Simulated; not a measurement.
# Run report: B2H4S2, molecular dynamics (part 1 of 2)

The run: molecular dynamics of B2H4S2, SMILES BSBS. Method and program: UKS revPBE-d4/6-31G*.

The geometry comes from this level: PBE0-D4/def2-TZVP. Figures and captions count atoms from 1; the log counts them from 0 in places.

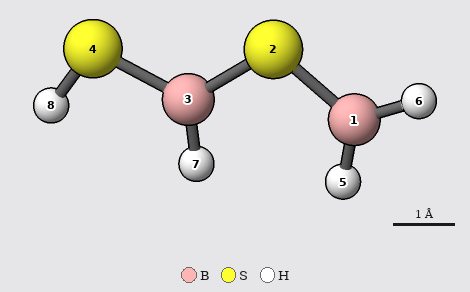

Figure 1. The starting structure (ball-and-stick view, seen at a tilt; atoms are numbered from 1 in the order of the input).

## The input
```yaml
crystal:
  periodic: [false, false, false]
  atoms:
    - {symbol: B, position_ang: [-0.346068, 1.761916, -0.711410]}
    - {symbol: S, position_ang: [-0.302453, 0.914303, 0.857663]}
    - {symbol: B, position_ang: [0.158429, -0.775839, 0.382141]}
    - {symbol: S, position_ang: [0.316335, -1.981910, 1.681771]}
    - {symbol: H, position_ang: [-0.100173, 1.182691, -1.722072]}
    - {symbol: H, position_ang: [-0.630726, 2.918993, -0.683831]}
    - {symbol: H, position_ang: [0.346089, -1.058537, -0.756978]}
    - {symbol: H, position_ang: [0.650668, -3.018816, 0.896816]}
basis:
  gaussian: {orbitals: "6-31G*"}
magnetization: {spin_polarized: true, initial_magnetization: 0}
hamiltonian: {xc: {name: revPBE}, dispersion: d4}
md: {timestep: 2 fs, n_steps: 50, ensemble: nve, temperature: 300, initial_velocities: maxwell_boltzmann, seed: 946}
```

Run on 2 threads of Intel Xeon @ 3.00GHz, 15 GiB of memory available, shared host.

Command:
```bash
dft run in.yaml --threads 2 --pin off --events-out ev --progress --plain --max-ram 4352MiB
```

## Log
```
Functional definition: revPBE
  name "revPBE"
  cite "Zhang & Yang, Phys. Rev. Lett. 80, 890 (1998) doi:10.1103/PhysRevLett.80.890"
  cite "Perdew, Burke & Ernzerhof, Phys. Rev. Lett. 77, 3865 (1996) doi:10.1103/PhysRevLett.77.3865"
  parameter kappa = 1.245
  parameter beta = 0.06672455060314922
  exchange = pbe_x(kappa = kappa, mu = beta*pi^2/3)
  correlation = pbe_c(beta = beta)
886 factors; their error is unknown
mean field evaluation 1: about -23082.8834 eV, gradient 1.5e1 eV
mean field evaluation 2: about -23082.2537 eV, gradient 1.9e1 eV
mean field evaluation 4: about -23084.6316 eV, gradient 1.2e0 eV
mean field evaluation 8: about -23084.6420 eV, gradient 2.9e-2 eV
mean field evaluation 16: about -23084.5771 eV, gradient 4.3e-5 eV
mean field -23084.57708454 eV, -848.3425605685 hartree, gradient 4.3e-5 eV, S^2 0.000000; 0 other end points of the search recorded, 0 dependent functions left out
the calculation of the forces begins
reference -23084.57712490 eV, -848.3425620518 hartree; 23, 23 occupied and 53, 53 virtual orbitals, 886 factors
md step     0: t =     0.00 fs  T =   300.0 K  F+E_penalty+E_count = -23085.10954168 eV  E_kin = 0.232668 eV  conserved = -23084.87687369 eV  (28 SCF iters)
these checks for a lower state are left out or cut short: starts, cluster_reference, orbital_swaps, neighbouring_geometries, increment
886 factors; their error is unknown
mean field -23084.45229090 eV, -848.3379744867 hartree, gradient 1.9e-5 eV, S^2 0.000000; 0 other end points of the search recorded, 0 dependent functions left out
the calculation of the forces begins
reference -23084.45233104 eV, -848.3379759621 hartree; 23, 23 occupied and 53, 53 virtual orbitals, 886 factors
md step     1: t =     2.00 fs  T =   181.2 K  F+E_penalty+E_count = -23084.98528098 eV  E_kin = 0.140524 eV  conserved = -23084.84475737 eV  (30 SCF iters, 7 dispersion substeps)
[... from here on the SCF iterations and repeated set-up lines of each step are left out, up to the last step ...]
md step     2: t =     4.00 fs  T =   168.3 K  F+E_penalty+E_count = -23084.98961187 eV  E_kin = 0.130561 eV  conserved = -23084.85905057 eV  (30 SCF iters, 7 dispersion substeps)
md step     3: t =     6.00 fs  T =   197.1 K  F+E_penalty+E_count = -23085.01848804 eV  E_kin = 0.152838 eV  conserved = -23084.86564958 eV  (30 SCF iters, 7 dispersion substeps)
md step     4: t =     8.00 fs  T =    91.1 K  F+E_penalty+E_count = -23084.92256366 eV  E_kin = 0.070624 eV  conserved = -23084.85193942 eV  (30 SCF iters, 7 dispersion substeps)
md step     5: t =    10.00 fs  T =    83.7 K  F+E_penalty+E_count = -23084.91008016 eV  E_kin = 0.064942 eV  conserved = -23084.84513822 eV  (31 SCF iters, 7 dispersion substeps)
md step     6: t =    12.00 fs  T =   208.5 K  F+E_penalty+E_count = -23085.03624276 eV  E_kin = 0.161675 eV  conserved = -23084.87456802 eV  (30 SCF iters, 7 dispersion substeps)
md step     7: t =    14.00 fs  T =   143.7 K  F+E_penalty+E_count = -23084.96185081 eV  E_kin = 0.111481 eV  conserved = -23084.85036947 eV  (30 SCF iters, 7 dispersion substeps)
md step     8: t =    16.00 fs  T =   160.0 K  F+E_penalty+E_count = -23084.97896762 eV  E_kin = 0.124102 eV  conserved = -23084.85486567 eV  (30 SCF iters, 7 dispersion substeps)
md step     9: t =    18.00 fs  T =   257.0 K  F+E_penalty+E_count = -23085.06887070 eV  E_kin = 0.199342 eV  conserved = -23084.86952839 eV  (30 SCF iters, 7 dispersion substeps)
md step    10: t =    20.00 fs  T =   173.0 K  F+E_penalty+E_count = -23084.98984997 eV  E_kin = 0.134148 eV  conserved = -23084.85570152 eV  (30 SCF iters, 7 dispersion substeps)
md step    11: t =    22.00 fs  T =   122.6 K  F+E_penalty+E_count = -23084.94041131 eV  E_kin = 0.095100 eV  conserved = -23084.84531113 eV  (31 SCF iters, 7 dispersion substeps)
md step    12: t =    24.00 fs  T =   207.4 K  F+E_penalty+E_count = -23085.03278325 eV  E_kin = 0.160865 eV  conserved = -23084.87191794 eV  (30 SCF iters, 7 dispersion substeps)
md step    13: t =    26.00 fs  T =   119.0 K  F+E_penalty+E_count = -23084.94935510 eV  E_kin = 0.092284 eV  conserved = -23084.85707130 eV  (31 SCF iters, 7 dispersion substeps)
md step    14: t =    28.00 fs  T =    64.8 K  F+E_penalty+E_count = -23084.89788115 eV  E_kin = 0.050268 eV  conserved = -23084.84761293 eV  (32 SCF iters, 7 dispersion substeps)
md step    15: t =    30.00 fs  T =   162.2 K  F+E_penalty+E_count = -23084.99422982 eV  E_kin = 0.125816 eV  conserved = -23084.86841431 eV  (30 SCF iters, 7 dispersion substeps)
md step    16: t =    32.00 fs  T =   119.3 K  F+E_penalty+E_count = -23084.94917985 eV  E_kin = 0.092517 eV  conserved = -23084.85666241 eV  (30 SCF iters, 7 dispersion substeps)
md step    17: t =    34.00 fs  T =    94.2 K  F+E_penalty+E_count = -23084.91797313 eV  E_kin = 0.073066 eV  conserved = -23084.84490725 eV  (30 SCF iters, 7 dispersion substeps)
md step    18: t =    36.00 fs  T =   220.1 K  F+E_penalty+E_count = -23085.03858314 eV  E_kin = 0.170735 eV  conserved = -23084.86784770 eV  (30 SCF iters, 7 dispersion substeps)
md step    19: t =    38.00 fs  T =   213.3 K  F+E_penalty+E_count = -23085.02800055 eV  E_kin = 0.165443 eV  conserved = -23084.86255774 eV  (30 SCF iters, 7 dispersion substeps)
md step    20: t =    40.00 fs  T =   175.3 K  F+E_penalty+E_count = -23084.98200433 eV  E_kin = 0.135946 eV  conserved = -23084.84605807 eV  (30 SCF iters, 7 dispersion substeps)
md step    21: t =    42.00 fs  T =   268.4 K  F+E_penalty+E_count = -23085.07634456 eV  E_kin = 0.208123 eV  conserved = -23084.86822172 eV  (30 SCF iters, 7 dispersion substeps)
md step    22: t =    44.00 fs  T =   223.7 K  F+E_penalty+E_count = -23085.03324557 eV  E_kin = 0.173454 eV  conserved = -23084.85979120 eV  (30 SCF iters, 7 dispersion substeps)
md step    23: t =    46.00 fs  T =   140.8 K  F+E_penalty+E_count = -23084.95614776 eV  E_kin = 0.109211 eV  conserved = -23084.84693679 eV  (29 SCF iters, 7 dispersion substeps)
md step    24: t =    48.00 fs  T =   185.4 K  F+E_penalty+E_count = -23085.00665510 eV  E_kin = 0.143800 eV  conserved = -23084.86285498 eV  (30 SCF iters, 7 dispersion substeps)
md step    25: t =    50.00 fs  T =   157.7 K  F+E_penalty+E_count = -23084.98655832 eV  E_kin = 0.122295 eV  conserved = -23084.86426298 eV  (30 SCF iters, 7 dispersion substeps)
md step    26: t =    52.00 fs  T =    81.3 K  F+E_penalty+E_count = -23084.90709419 eV  E_kin = 0.063032 eV  conserved = -23084.84406230 eV  (30 SCF iters, 7 dispersion substeps)
md step    27: t =    54.00 fs  T =   155.7 K  F+E_penalty+E_count = -23084.98397329 eV  E_kin = 0.120770 eV  conserved = -23084.86320367 eV  (30 SCF iters, 7 dispersion substeps)
md step    28: t =    56.00 fs  T =   177.0 K  F+E_penalty+E_count = -23084.99844274 eV  E_kin = 0.137292 eV  conserved = -23084.86115048 eV  (30 SCF iters, 7 dispersion substeps)
md step    29: t =    58.00 fs  T =   148.7 K  F+E_penalty+E_count = -23084.96434865 eV  E_kin = 0.115328 eV  conserved = -23084.84902105 eV  (30 SCF iters, 7 dispersion substeps)
md step    30: t =    60.00 fs  T =   219.8 K  F+E_penalty+E_count = -23085.03003375 eV  E_kin = 0.170453 eV  conserved = -23084.85958027 eV  (30 SCF iters, 7 dispersion substeps)
md step    31: t =    62.00 fs  T =   247.7 K  F+E_penalty+E_count = -23085.05921561 eV  E_kin = 0.192073 eV  conserved = -23084.86714298 eV  (30 SCF iters, 7 dispersion substeps)
md step    32: t =    64.00 fs  T =   169.9 K  F+E_penalty+E_count = -23084.97928293 eV  E_kin = 0.131790 eV  conserved = -23084.84749286 eV  (30 SCF iters, 7 dispersion substeps)
md step    33: t =    66.00 fs  T =   180.6 K  F+E_penalty+E_count = -23085.00137275 eV  E_kin = 0.140091 eV  conserved = -23084.86128196 eV  (31 SCF iters, 7 dispersion substeps)
md step    34: t =    68.00 fs  T =   165.4 K  F+E_penalty+E_count = -23084.99007059 eV  E_kin = 0.128274 eV  conserved = -23084.86179698 eV  (30 SCF iters, 7 dispersion substeps)
md step    35: t =    70.00 fs  T =    88.6 K  F+E_penalty+E_count = -23084.92001977 eV  E_kin = 0.068749 eV  conserved = -23084.85127044 eV  (30 SCF iters, 7 dispersion substeps)
md step    36: t =    72.00 fs  T =    91.5 K  F+E_penalty+E_count = -23084.92544451 eV  E_kin = 0.070977 eV  conserved = -23084.85446745 eV  (30 SCF iters, 7 dispersion substeps)
md step    37: t =    74.00 fs  T =   128.7 K  F+E_penalty+E_count = -23084.96341467 eV  E_kin = 0.099797 eV  conserved = -23084.86361722 eV  (30 SCF iters, 7 dispersion substeps)
md step    38: t =    76.00 fs  T =   105.0 K  F+E_penalty+E_count = -23084.93243880 eV  E_kin = 0.081460 eV  conserved = -23084.85097860 eV  (29 SCF iters, 7 dispersion substeps)
md step    39: t =    78.00 fs  T =   137.5 K  F+E_penalty+E_count = -23084.96492290 eV  E_kin = 0.106608 eV  conserved = -23084.85831455 eV  (30 SCF iters, 7 dispersion substeps)
md step    40: t =    80.00 fs  T =   189.1 K  F+E_penalty+E_count = -23085.00779002 eV  E_kin = 0.146660 eV  conserved = -23084.86112989 eV  (31 SCF iters, 7 dispersion substeps)
md step    41: t =    82.00 fs  T =   183.8 K  F+E_penalty+E_count = -23085.00008332 eV  E_kin = 0.142547 eV  conserved = -23084.85753679 eV  (30 SCF iters, 7 dispersion substeps)
md step    42: t =    84.00 fs  T =   173.8 K  F+E_penalty+E_count = -23084.98812173 eV  E_kin = 0.134822 eV  conserved = -23084.85330012 eV  (30 SCF iters, 7 dispersion substeps)
md step    43: t =    86.00 fs  T =   202.6 K  F+E_penalty+E_count = -23085.01875446 eV  E_kin = 0.157148 eV  conserved = -23084.86160608 eV  (31 SCF iters, 7 dispersion substeps)
md step    44: t =    88.00 fs  T =   185.8 K  F+E_penalty+E_count = -23084.99953006 eV  E_kin = 0.144099 eV  conserved = -23084.85543130 eV  (30 SCF iters, 7 dispersion substeps)
md step    45: t =    90.00 fs  T =   161.6 K  F+E_penalty+E_count = -23084.98403516 eV  E_kin = 0.125328 eV  conserved = -23084.85870723 eV  (30 SCF iters, 7 dispersion substeps)
md step    46: t =    92.00 fs  T =   162.5 K  F+E_penalty+E_count = -23084.98222557 eV  E_kin = 0.126050 eV  conserved = -23084.85617602 eV  (31 SCF iters, 7 dispersion substeps)
md step    47: t =    94.00 fs  T =   160.8 K  F+E_penalty+E_count = -23084.98620722 eV  E_kin = 0.124739 eV  conserved = -23084.86146841 eV  (30 SCF iters, 7 dispersion substeps)
md step    48: t =    96.00 fs  T =   120.7 K  F+E_penalty+E_count = -23084.94475816 eV  E_kin = 0.093630 eV  conserved = -23084.85112858 eV  (30 SCF iters, 7 dispersion substeps)
md step    49: t =    98.00 fs  T =   146.2 K  F+E_penalty+E_count = -23084.97101210 eV  E_kin = 0.113380 eV  conserved = -23084.85763237 eV  (30 SCF iters, 7 dispersion substeps)
these checks for a lower state are left out or cut short: starts, cluster_reference, orbital_swaps, neighbouring_geometries, increment
886 factors; their error is unknown
mean field -23084.46910723 eV, -848.3385924756 hartree, gradient 1.9e-5 eV, S^2 0.000000; 0 other end points of the search recorded, 0 dependent functions left out
the calculation of the forces begins
reference -23084.46914763 eV, -848.3385939601 hartree; 23, 23 occupied and 53, 53 virtual orbitals, 886 factors
886 factors; their error is unknown
mean field evaluation 416: about -23084.4691 eV, gradient 1.0e-2 eV
mean field -23084.46910723 eV, -848.3385924756 hartree, gradient 1.9e-5 eV, S^2 0.000000; 1 other end points of the search recorded, 0 dependent functions left out
the calculation of the forces begins
reference -23084.46914763 eV, -848.3385939601 hartree; 23, 23 occupied and 53, 53 virtual orbitals, 886 factors
md step    50: t =   100.00 fs  T =   179.9 K  F+E_penalty+E_count = -23084.99717024 eV  E_kin = 0.139532 eV  conserved = -23084.85763822 eV  (29 SCF iters, 7 dispersion substeps)
```

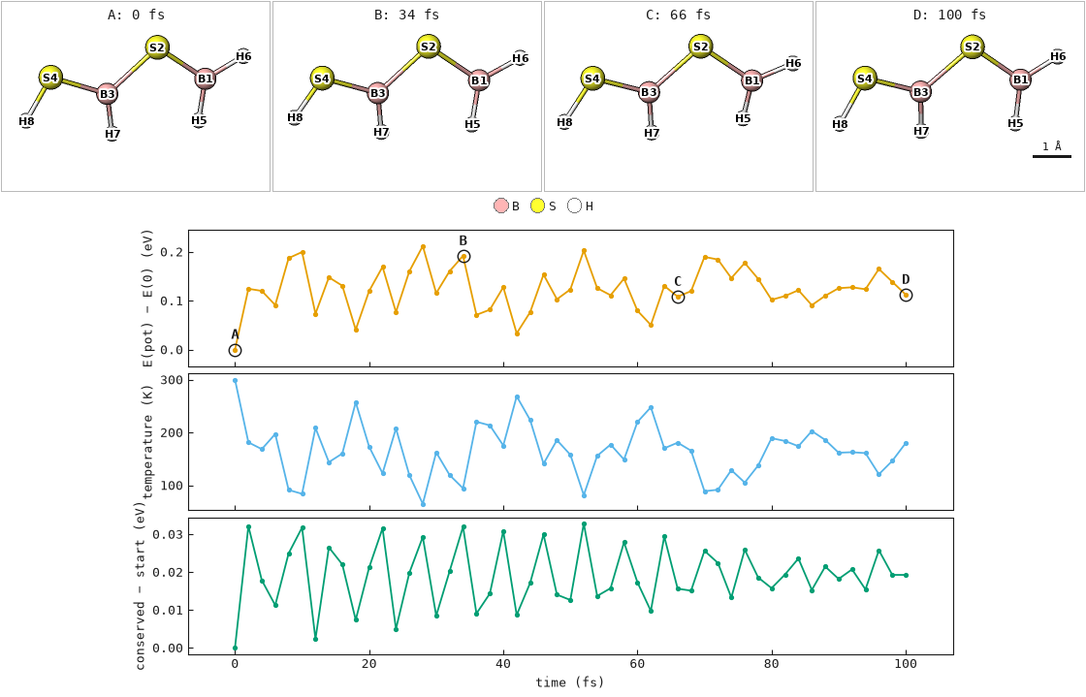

Figure 2. Frames of the molecular dynamics (ball-and-stick, seen at a tilt) above the curves, on which the letters mark them. The trajectory kept here has 51 frames over 100 fs. The temperature starts at 300 K, ranges from 65 to 300 K and averages 159 K over the second half. The potential energy ends 0.112 eV above its first value. The conserved quantity stays within 0.033 eV. After an unweighted best fit of the last frame on the first, the root-mean-square displacement is 0.12 Å, and H7 has moved furthest (0.20 Å).

```
Total energy: -23084.99721064 eV, -848.3579999179 hartree
Atom 0 at    -0.281442     1.772324    -0.701277 Å, force     0.487778    -0.702748    -1.296360 eV/Å
Atom 1 at    -0.332221     0.931713     0.842484 Å, force    -0.133333    -0.363351     1.073405 eV/Å
Atom 2 at     0.065881    -0.781011     0.395801 Å, force     0.090016    -0.885923    -0.977405 eV/Å
Atom 3 at     0.351992    -1.996210     1.687940 Å, force     0.340914    -0.694916    -0.165410 eV/Å
Atom 4 at     0.013360     1.206531    -1.752254 Å, force    -0.246898     0.304892     0.518934 eV/Å
Atom 5 at    -0.475476     2.910110    -0.587531 Å, force    -0.225639     1.148520    -0.190666 eV/Å
Atom 6 at     0.111751    -1.173125    -0.770571 Å, force     0.039900     0.438408     0.578427 eV/Å
Atom 7 at     0.728363    -3.074236     0.875698 Å, force    -0.352738     0.755119     0.459075 eV/Å
Dipole moment:     0.069618    -0.253229    -0.159820 e Å
```

## Trajectory as extended XYZ (Å, eV, eV/Å), 25 of the 51 frames kept, from step=0 to step=50
```
8
Properties=species:S:1:pos:R:3:forces:R:3 step=0 time_fs=0.0 energy=-23085.10954 temperature=300.0
B    -0.3461    1.7619   -0.7114   -0.0097   0.1391  -0.2325
S    -0.3025    0.9143    0.8577   -0.1071   0.2026   0.5560
B     0.1584   -0.7758    0.3821    0.0224   0.0014  -0.2180
S     0.3163   -1.9819    1.6818   -0.0499  -0.0504   0.5965
H    -0.1002    1.1827   -1.7221    0.0525  -0.1170  -0.2306
H    -0.6307    2.9190   -0.6838   -0.0616   0.2536  -0.0017
H     0.3461   -1.0585   -0.7570    0.0432  -0.0756  -0.2383
H     0.6507   -3.0188    0.8968    0.1102  -0.3537  -0.2314
8
Properties=species:S:1:pos:R:3:forces:R:3 step=2 time_fs=4.0 energy=-23084.98961 temperature=168.3
B    -0.3343    1.7446   -0.6924    0.2312  -0.6895  -1.1829
S    -0.3045    0.9216    0.8540   -0.0120  -0.3353   1.0493
B     0.1495   -0.7650    0.3661    0.1914  -0.8096  -0.6705
S     0.3179   -1.9815    1.6860    0.3441  -0.9397  -0.6697
H    -0.0502    1.1913   -1.7278   -0.0129   0.0668   0.1509
H    -0.6827    2.8361   -0.6343   -0.3581   1.4994  -0.1000
H     0.3073   -1.1163   -0.8069   -0.0731   0.3699   0.7075
H     0.6756   -3.0632    0.8512   -0.3104   0.8380   0.7153
8
Properties=species:S:1:pos:R:3:forces:R:3 step=4 time_fs=8.0 energy=-23084.92256 temperature=91.1
B    -0.3208    1.7216   -0.6889   -0.9537   2.6924  -0.9609
S    -0.3065    0.9274    0.8553    0.0652  -0.7497   1.1625
B     0.1429   -0.7647    0.3427    0.0006  -0.5884   1.0614
S     0.3208   -1.9848    1.6877   -0.0988   0.6403   0.0323
H    -0.0007    1.2064   -1.7186    0.0354  -0.0364  -0.0956
H    -0.7719    2.9375   -0.6029    0.7257  -1.5015  -0.3734
H     0.2606   -1.1259   -0.7727    0.1106   0.0636  -0.5232
H     0.6616   -3.0054    0.8948    0.1149  -0.5204  -0.3032
```

Time and hardware: the run behind this (8 atoms in its input) needed 76 s (wall time) on 2 threads of Intel Xeon Platinum 8124M. The machine was shared, and the program was a development build.
